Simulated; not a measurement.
# Te on the Br site in Li₆MgBr₈: how the atoms around it move

Te on the Br site in Li₆MgBr₈, a crystal with space group Fm3̄m: charge state −1, in a supercell of 60 atoms. The atoms were relaxed with PBEsol.

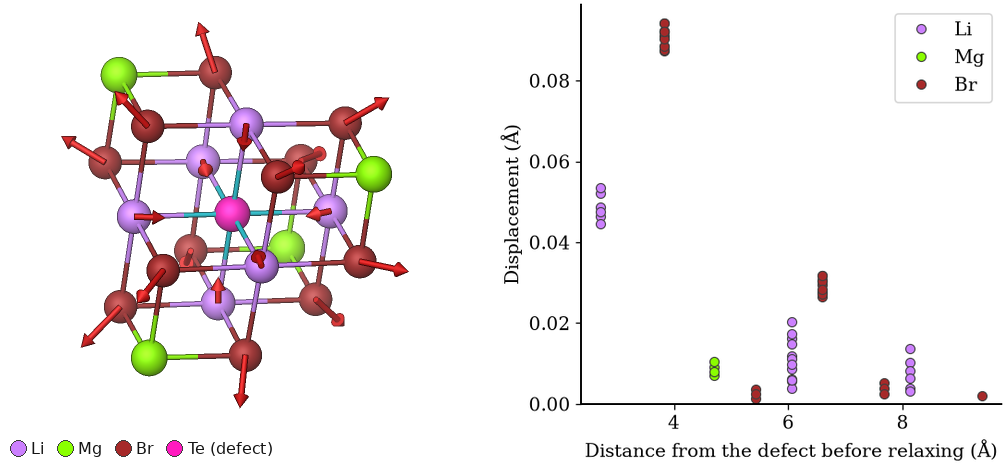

Left: the surroundings of the defect before relaxing, with arrows 16 times as long as the displacements. Right: how far each other atom moves.

The nearest neighbours of the Te atom are six Li. Their distance from it shrinks from 2.71 to 2.66 Å on average. The largest displacement of another atom is 0.09 Å; beyond 5.4 Å, half the shortest distance between a defect and its periodic image, no atom moves by more than 0.04 Å.

The run (relaxation of atoms, PBEsol, Li24Mg4TeBr31, 60 atoms, charge -1, k-mesh 1×1×1, cutoff 420 eV) took 55 s on 4 threads of Arm Neoverse V2, shared host.
